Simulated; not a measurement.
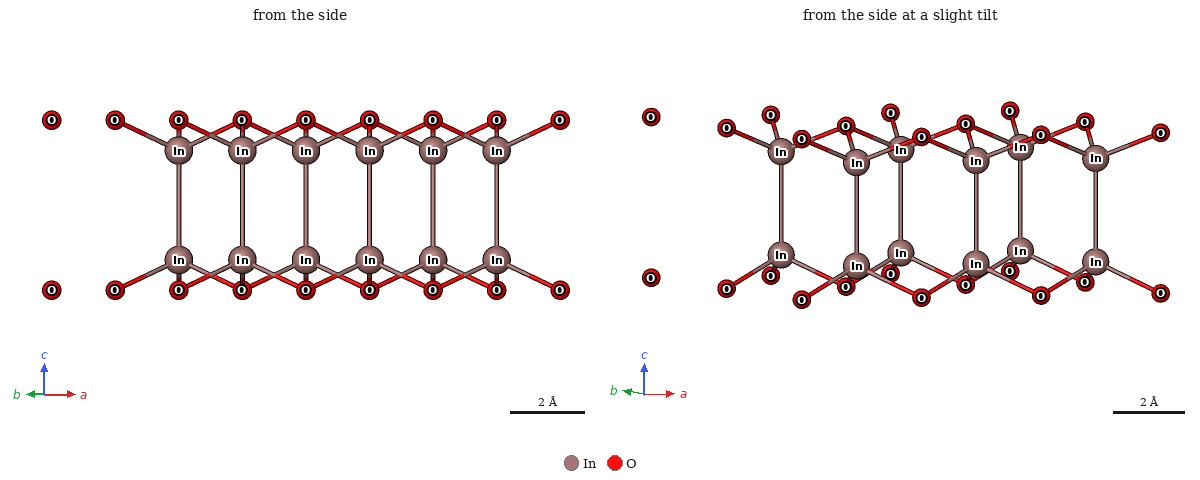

A ball-and-stick picture of a periodic slab, seen from the side and from the side at a slight tilt. The surface normal points up in side views; the vacuum is left out. 3×2 cells are drawn in the plane, with atoms at the edges repeated.

The cell holds 2 In, 2 O.

Question: How is each face terminated?

Answer: The top face ends in O, the bottom face in O. The two faces are alike.

Question: How thick is it?

Answer: About 4.6 Å from the lowest to the highest atom.

Question: What layers make up the slab, from top to bottom?

Answer: Four planes: O / In / In / O.

Origin of the cell: a structure listed in the Materials Project. The cell was then strained or its atoms displaced on purpose. It was run through an electronic-structure code as a DFT input.

Run time: the PBEsol single point behind this (4 atoms in its input) needed 12 s (wall time) on one thread of Intel Xeon Platinum 8259CL (Skylake/Cascade Lake), with a peak memory of 0.47 GiB. The host was shared with other jobs. The program was a development build.
